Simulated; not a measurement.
# CHGeN (triplet): one geometry, many settings at a displaced geometry (v1)

Aim: run CHGeN (triplet) at one geometry under a spread of methods and options, and see what each costs and gives.

The runs use an electronic-structure code, Gaussian basis; the settings change from run to run.

32 further runs of the same task are left out: 2 for a mislabelled method, 16 that didn't finish, 14 set aside as unsound or not needed.

**1. What is computed**

The geometry is a PBE0/def2-TZVP stationary point (not a proven minimum) with its atoms shifted at random (size 0.040 Å). No spin-orbit coupling is included. The filled d shell of Ge may be among the frozen orbitals whatever the setting's name suggests; the logs give the count.

4 atoms, charge 0, spin multiplicity 3.

Atoms are counted from 1 here; the program's logs count them from 0.

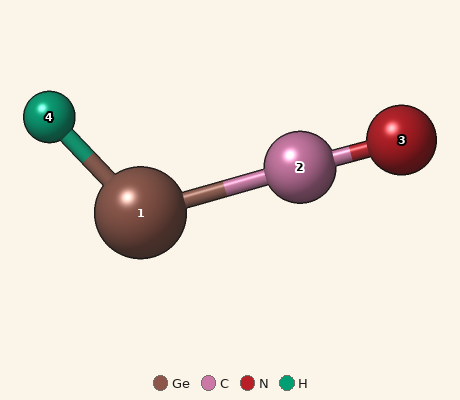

The geometry (germanium brown, carbon pink, nitrogen red, hydrogen teal); atoms are numbered from 1 in the order of the file.

**2. HF/cc-pVDZ**

in.yaml reads:

```yaml
crystal:
  periodic: [false, false, false]
  atoms:
    - {symbol: Ge, position_ang: [-0.005960, -0.039794, 0.655107]}
    - {symbol: C, position_ang: [-0.006794, 0.041675, -1.237343]}
    - {symbol: N, position_ang: [0.041170, 0.079535, -2.437943]}
    - {symbol: H, position_ang: [-0.061607, 1.266015, 1.410733]}
basis:
  gaussian: {orbitals: cc-pVDZ}
magnetization: {spin_polarized: false, initial_magnetization: 2}
hamiltonian: {xc: hf}
scf: {lower_state_search: off}
output: {orbitals: {seedname: orbitals}}
```

The run is started by

```console
dft run in.yaml --threads 1 --pin off --events-out ev --progress --plain --max-ram 2393MiB
```

What it wrote:

```text
Functional definition: HF
  name "HF"
  cite "Fock, Z. Phys. 61, 126 (1930) doi:10.1007/BF01340294"
  parent pbe
  exchange = exact_x
  correlation = 0
these checks for a lower state are left out or cut short: stability, starts, cluster_reference, orbital_swaps, neighbouring_geometries, increment
642 factors; integrals over basis functions are off by at most 1.1e-3 eV
mean field evaluation 1: about -58994.6696 eV, gradient 2.9e1 eV
mean field evaluation 2: about -58994.6740 eV, gradient 2.9e1 eV
mean field evaluation 4: about -58998.4130 eV, gradient 4.1e0 eV
mean field evaluation 8: about -58998.6765 eV, gradient 2.0e-1 eV
mean field -58998.67669851 eV, -2168.1613779308 hartree, gradient 2.6e-6 eV, S^2 2.000000; 0 other end points of the search recorded, 0 dependent functions left out
reference -58998.67669851 eV, -2168.1613779308 hartree; 24, 22 occupied and 36, 38 virtual orbitals, 642 factors
Total energy: -58998.67669851 eV, -2168.1613779308 hartree
Checks for a lower state left out: stability, starts, cluster_reference, orbital_swaps, neighbouring_geometries, increment
```

Wall time 2.3 s (1 thread of Intel Xeon at 2.50GHz, shared host).

**3. CASSCF(10,7)/STO-3G**

in.yaml, as its differences from that of step 2:

```diff
@@ -8,6 +8,6 @@
 basis:
-  gaussian: {orbitals: cc-pVDZ}
+  gaussian: {orbitals: STO-3G}
 magnetization: {spin_polarized: false, initial_magnetization: 2}
-hamiltonian: {xc: hf}
-scf: {lower_state_search: off}
-output: {orbitals: {seedname: orbitals}}
+correlation: {active_space: {window: {electrons: 10, orbitals: 7}, states: [{multiplicity: 3, weights: [1, 1, 0.5]}]}}
+accuracy: high
+scf: {lower_state_search: full}
```

Same command.

What it wrote:

```text
Functional definition: HF
  name "HF"
  cite "Fock, Z. Phys. 61, 126 (1930) doi:10.1007/BF01340294"
  parent pbe
  exchange = exact_x
  correlation = 0
429 factors; integrals over basis functions are off by at most 5.4e-9 eV
mean field evaluation 1: about -58320.5719 eV, gradient 3.0e1 eV
mean field evaluation 2: about -58320.6015 eV, gradient 3.0e1 eV
mean field evaluation 4: about -58324.5235 eV, gradient 2.7e0 eV
mean field evaluation 8: about -58324.6181 eV, gradient 8.5e-2 eV
mean field evaluation 16: about -58205.5906 eV, gradient 1.1e2 eV
mean field evaluation 32: about -58214.3723 eV, gradient 5.4e1 eV
mean field evaluation 64: about -58324.5710 eV, gradient 1.8e0 eV
mean field evaluation 96: about -58324.2163 eV, gradient 4.1e0 eV
mean field evaluation 128: about -58313.5977 eV, gradient 2.7e1 eV
mean field -58324.61812971 eV, -2143.3901824208 hartree, gradient 8.8e-8 eV, S^2 2.000000; 6 other end points of the search recorded, 0 dependent functions left out
reference -58324.61812971 eV, -2143.3901824208 hartree; 24, 22 occupied and 5, 7 virtual orbitals, 429 factors
state -58325.71945981 eV, -2143.4306555556 hartree
state -58320.48772136 eV, -2143.2383927135 hartree
state -58320.01701018 eV, -2143.2210943967 hartree
Total energy: -58322.48627450 eV, -2143.3118381870 hartree
```

Run time: 18 s. Hardware: 1 thread of Intel Xeon at 2.50GHz, shared host.

From the report: 441 determinants; active occupations (of the averaged states) 2.00, 2.00, 1.81, 1.61, 1.44, 0.91, 0.23.

**4. BCCD(T) on ROHF/cc-pVDZ**

in.yaml reads:

```yaml
crystal:
  periodic: [false, false, false]
  atoms:
    - {symbol: Ge, position_ang: [-0.005960, -0.039794, 0.655107]}
    - {symbol: C, position_ang: [-0.006794, 0.041675, -1.237343]}
    - {symbol: N, position_ang: [0.041170, 0.079535, -2.437943]}
    - {symbol: H, position_ang: [-0.061607, 1.266015, 1.410733]}
basis:
  gaussian: {orbitals: cc-pVDZ}
magnetization: {spin_polarized: false, initial_magnetization: 2}
hamiltonian: {pseudopotentials: {relativity: none}}
correlation: {method: bccd_t, electrons: outside_noble_gas}
```

The command is unchanged.

What it wrote:

```text
Functional definition: HF
  name "HF"
  cite "Fock, Z. Phys. 61, 126 (1930) doi:10.1007/BF01340294"
  parent pbe
  exchange = exact_x
  correlation = 0
642 factors; integrals over basis functions are off by at most 1.1e-3 eV
mean field evaluation 1: about -58994.6696 eV, gradient 2.9e1 eV
mean field evaluation 2: about -58994.6740 eV, gradient 2.9e1 eV
mean field evaluation 4: about -58998.4130 eV, gradient 4.1e0 eV
mean field evaluation 8: about -58998.6765 eV, gradient 2.0e-1 eV
mean field evaluation 16: about -58998.6520 eV, gradient 1.4e0 eV
mean field evaluation 32: about -58995.3635 eV, gradient 1.1e0 eV
mean field evaluation 64: about -58994.0204 eV, gradient 1.5e-1 eV
mean field evaluation 96: about -58995.3915 eV, gradient 4.5e-3 eV
mean field evaluation 128: about -58992.1932 eV, gradient 2.2e0 eV
mean field evaluation 160: about -58992.6778 eV, gradient 4.8e-1 eV
mean field -58998.67669851 eV, -2168.1613779308 hartree, gradient 2.6e-6 eV, S^2 2.000000; 4 other end points of the search recorded, 0 dependent functions left out
mean field evaluation 192: about -58998.4808 eV, gradient 4.0e0 eV
determinant -58998.67669851 eV, -2168.1613779308 hartree, with singles and doubles -59008.54620301 eV, -2168.5240755316 hartree
determinant -58995.39151777 eV, -2168.0406497655 hartree, with singles and doubles -59004.68489452 eV, -2168.3821750618 hartree
16 core orbitals not correlated: weight in the atoms' cores, before any rotation towards them, 0.999 or more for the frozen orbitals, at most 0.001 for the correlated occupied ones
reference -58998.67669851 eV, -2168.1613779308 hartree; 8, 6 occupied and 36, 38 virtual orbitals, 642 factors
second order -9.42079520 eV of doubles, -0.03480317 eV of singles
cycle   1  -9.83275307 eV  change    3.7e-2 eV  update   1.0e-2
cycle   2  -9.84141633 eV  change   -8.7e-3 eV  update   5.3e-3
cycle   3  -9.84347061 eV  change   -2.1e-3 eV  update   3.3e-3
cycle   4  -9.83875786 eV  change    4.7e-3 eV  update   2.1e-3
cycle   5  -9.84070398 eV  change   -1.9e-3 eV  update   8.4e-4
cycle   6  -9.84084007 eV  change   -1.4e-4 eV  update   2.9e-4
cycle   7  -9.84076413 eV  change    7.6e-5 eV  update   1.2e-4
cycle   8  -9.84083951 eV  change   -7.5e-5 eV  update   5.7e-5
cycle   9  -9.84081241 eV  change    2.7e-5 eV  update   2.6e-5
cycle  10  -9.84080506 eV  change    7.4e-6 eV  update   1.0e-5
perturbative correction -0.47887905 eV, -0.0175984805 hartree
Total energy: -59008.99638262 eV, -2168.5406193269 hartree
```

Wall time 26 s (1 thread of Intel Xeon at 2.50GHz, shared host).

From the report: correlation -10.3197 eV; largest double amplitude 0.08.

**5. BCCD(T)/cc-pVDZ**

in.yaml, as its differences from that of step 4:

```diff
@@ -9,4 +9,4 @@
   gaussian: {orbitals: cc-pVDZ}
-magnetization: {spin_polarized: false, initial_magnetization: 2}
-hamiltonian: {pseudopotentials: {relativity: none}}
+magnetization: {spin_polarized: true, initial_magnetization: 2}
+hamiltonian: {xc: {name: r2SCAN}}
 correlation: {method: bccd_t, electrons: outside_noble_gas}
```

The command is unchanged.

What it wrote:

```text
Functional definition: r2SCAN
  name "r2SCAN"
  cite "Furness, Kaplan, Ning, Perdew & Sun, J. Phys. Chem. Lett. 11, 8208 (2020) doi:10.1021/acs.jpclett.0c02405"
  cite "Furness, Kaplan, Ning, Perdew & Sun, J. Phys. Chem. Lett. 11, 9248 (2020) doi:10.1021/acs.jpclett.0c03077"
  parent r2scan
  parameter k0 = 0.174
  parameter k1 = 0.065
  parameter a1 = 4.9479
  exchange = r2scan_x(k0 = k0, k1 = k1, a1 = a1)
  correlation = r2scan_c
642 factors; integrals over basis functions are off by at most 1.1e-3 eV
mean field evaluation 1: about -59048.1353 eV, gradient 3.6e1 eV
mean field evaluation 2: about -59048.1376 eV, gradient 3.6e1 eV
mean field evaluation 4: about -59055.3594 eV, gradient 1.0e1 eV
mean field evaluation 8: about -59056.0203 eV, gradient 2.3e-1 eV
mean field evaluation 16: about -59056.0232 eV, gradient 7.8e-4 eV
mean field evaluation 32: about -59043.5817 eV, gradient 1.3e1 eV
mean field -59056.02319862 eV, -2170.2688229390 hartree, gradient 4.4e-6 eV, S^2 2.012697; 0 other end points of the search recorded, 0 dependent functions left out
16 core orbitals not correlated: weight in the atoms' cores, before any rotation towards them, 0.999 or more for the frozen orbitals, at most 0.001 for the correlated occupied ones
reference -58997.97878902 eV, -2168.1357302302 hartree; 8, 6 occupied and 36, 38 virtual orbitals, 642 factors
second order -9.98986871 eV of doubles, -0.42688181 eV of singles
cycle   1  -9.76937948 eV  change    6.4e-1 eV  update   1.2e-1
cycle   2  -10.18899187 eV  change   -4.2e-1 eV  update   4.8e-2
cycle   3  -10.29938583 eV  change   -1.1e-1 eV  update   1.9e-2
cycle   4  -10.32469926 eV  change   -2.5e-2 eV  update   1.1e-2
cycle   5  -10.32724941 eV  change   -2.6e-3 eV  update   5.5e-3
cycle   6  -10.32538178 eV  change    1.9e-3 eV  update   2.9e-3
cycle   7  -10.32336342 eV  change    2.0e-3 eV  update   1.7e-3
cycle   8  -10.32310983 eV  change    2.5e-4 eV  update   7.2e-4
cycle   9  -10.32304235 eV  change    6.7e-5 eV  update   2.9e-4
cycle  10  -10.32291932 eV  change    1.2e-4 eV  update   1.3e-4
cycle  11  -10.32291732 eV  change    2.0e-6 eV  update   6.6e-5
cycle  12  -10.32293582 eV  change   -1.8e-5 eV  update   2.9e-5
cycle  13  -10.32294468 eV  change   -8.9e-6 eV  update   9.6e-6
cycle  14  -10.32295651 eV  change   -1.2e-5 eV  update   4.0e-6
perturbative correction -0.47892314 eV, -0.0176001007 hartree
Total energy: -59008.78066867 eV, -2168.5326919856 hartree
```

It took 20 s on 1 thread of Intel Xeon at 2.50GHz, shared host.

From the report: ⟨S²⟩ of the determinant 2.013 (pure triplet: 2.00); correlation -10.8019 eV; largest double amplitude 0.08.

**6. CASSCF(2,3)/STO-3G**

in.yaml, as its differences from that of step 5:

```diff
@@ -8,5 +8,4 @@
 basis:
-  gaussian: {orbitals: cc-pVDZ}
-magnetization: {spin_polarized: true, initial_magnetization: 2}
-hamiltonian: {xc: {name: r2SCAN}}
-correlation: {method: bccd_t, electrons: outside_noble_gas}
+  gaussian: {orbitals: STO-3G}
+magnetization: {spin_polarized: false, initial_magnetization: 2}
+correlation: {active_space: {window: {electrons: 2, orbitals: 3}}}
```

Launched as before.

What it wrote:

```text
Functional definition: HF
  name "HF"
  cite "Fock, Z. Phys. 61, 126 (1930) doi:10.1007/BF01340294"
  parent pbe
  exchange = exact_x
  correlation = 0
325 factors; integrals over basis functions are off by at most 2.9e-5 eV
mean field evaluation 1: about -58320.5903 eV, gradient 3.0e1 eV
mean field evaluation 2: about -58320.6041 eV, gradient 3.0e1 eV
mean field evaluation 4: about -58324.5238 eV, gradient 2.7e0 eV
mean field evaluation 8: about -58324.6180 eV, gradient 8.1e-2 eV
mean field -58324.61807533 eV, -2143.3901804225 hartree, gradient 2.7e-6 eV, S^2 2.000000; 0 other end points of the search recorded, 0 dependent functions left out
reference -58324.61807533 eV, -2143.3901804225 hartree; 24, 22 occupied and 5, 7 virtual orbitals, 325 factors
state -58324.61807533 eV, -2143.3901804225 hartree
Total energy: -58324.61807533 eV, -2143.3901804225 hartree
```

It took 2.1 s on 1 thread of Intel Xeon at 2.50GHz, shared host.

From the report: 9 determinants; active occupations 1.00, 1.00, 0.00. With so small a space the active step adds no correlation: the energy is the mean field's.

(Continued in part 2 of 2.)
